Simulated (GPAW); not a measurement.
# The L₃ absorption edge of Ag: what the core hole does

Silver (Ag) in the cubic space group Fm3̄m, a = 4.085 Å. The absorbing Ag atom has 12 Ag at 2.89 Å as nearest neighbours. The Ag L₃ edge was computed with RPBE in GPAW, from dipole transitions into the empty bands. The lines are broadened by a Gaussian of 2.4 eV full width that widens to 3.5 eV at 25 eV.

Both curves are for the same site and scaled to the same mean over the first 20 eV, so a change of the whole doesn't show. Each counts energy from its own Fermi level.

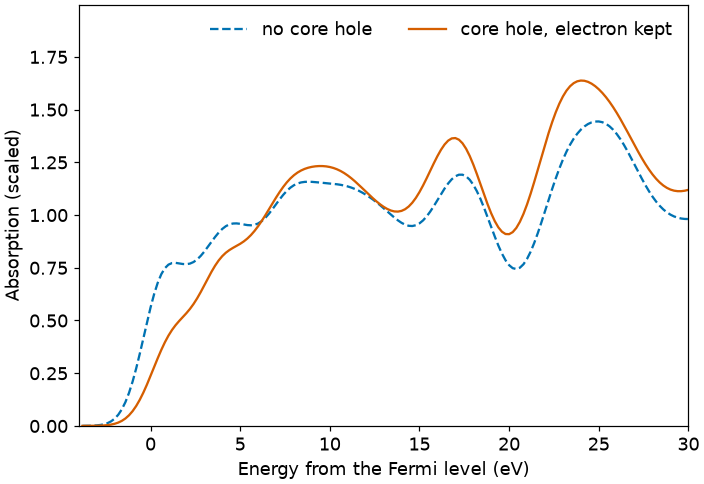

With the hole, the first 6 eV of the scaled curve hold 23 % less weight than without it. Point by point the curves differ by up to 22 % of the greatest height. In a metal the hole can pull levels below the Fermi level, where they fill and no longer absorb. The L₂ edge, which follows at higher energy, isn't included. The holes repeat every 5.8 Å, close enough that they may still act on each other.

What the underlying runs cost (GPAW, RPBE, Ag, cutoff 430 eV), all on 4 MPI ranks of Intel Xeon Platinum 8488C (Sapphire Rapids), shared host:

| run | atoms | k-mesh | spectrum's k-mesh | empty bands | core hole | wall time |
| --- | --- | --- | --- | --- | --- | --- |
| SCF | 1 | 10×10×10 | – | – | – | 5.2 s |
| core-level spectrum | 1 | 14×14×14 | 11×11×11 | 14 | – | 7.2 s |
| core-level spectrum | 8 | 5×5×5 | 6×6×6 | 84 | XCH | 41 s |
